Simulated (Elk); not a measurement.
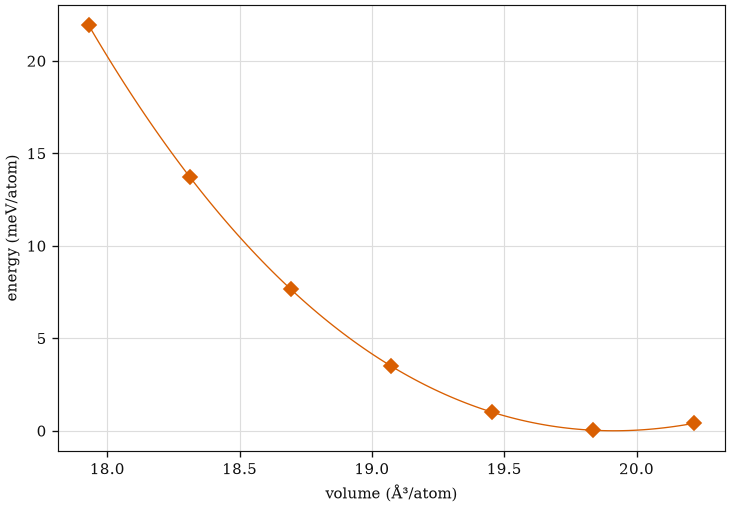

Plotted: energy against volume for KF, space group Fm-3m (No. 225).

Cell as given: a = 3.779 Å, b = 3.779 Å, c = 3.779 Å, α = 60.00°, β = 60.00°, γ = 60.00°; 2 atoms.

Computed with Elk 11.2.3 (patched build): all-electron LAPW DFT, no spin polarisation; energies at scaled volumes of the given cell, shape and fractions fixed, counted from the fit's minimum, third-order Birch-Murnaghan fit. Level: PBE.

```
         setting             value
          k mesh             9×9×9
     occupations       Fermi–Dirac
  smearing width           0.05 eV
      potentials  APW+lo converged
program settings         rgkmax 10
```

How stiff is the solid, and where is its volume at rest?

A third-order Birch–Murnaghan fit gives V0 = 19.91 Å³/atom, B0 = 29 GPa and B′ = 4.8.

Time and hardware: the PBE single point behind this (2 atoms in its input) needed 3 min of wall time on 4 threads of Arm Neoverse V1. Launch command: `OMP_NUM_THREADS=4 elk`. The host was shared with other jobs, which can slow a run.
